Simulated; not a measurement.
# Unfolded bands of Li₃Bi

Li₃Bi in the cubic space group Fm3̄m, with a = 6.691 Å. The primitive cell is four times as large as that of a simpler lattice with one atom a cell, if the elements that take turns on its sites are counted as one. Each dot is a state; its area is the share of a small-cell state that it holds at that k. Calculated with the LDA functional (a plane-wave cutoff of 420 eV and 6 × 6 × 6 k-points). Zero is the highest filled state on the path. Labels are those of the small cell's zone, taken as ideal.

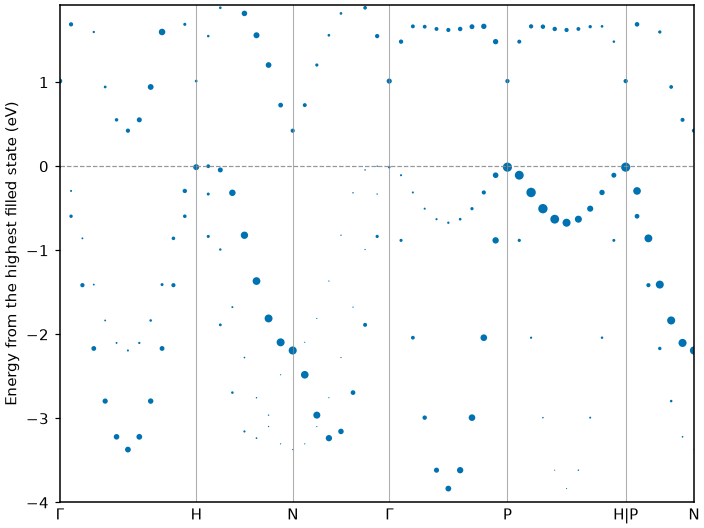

Levels that hold at least 0.8 of a state, those at one energy counted together, carry 47 % of the filled weight down to −4.0 eV, fragments under one half 34 %. Some bands run through, others break up into pieces. Deeper bands aren't counted, and may be mixed less or more. The gap on this path is 0.42 eV.

Gaps from this functional are too small as a rule. Spin–orbit coupling is left out. It splits the 6p states of Bi by over 1 eV, so the real states there look different. Whether Li₃Bi takes this structure at room conditions isn't tested here.

Cost of the run (SCF, states at listed k-points, bands and DOS, LDA, Li3Bi, 4 atoms, k-mesh 6×6×6, cutoff 420 eV, dense mesh 10×10×10): 2.9 s of wall time on 4 threads of Intel Xeon Platinum 8488C (Sapphire Rapids), shared host.
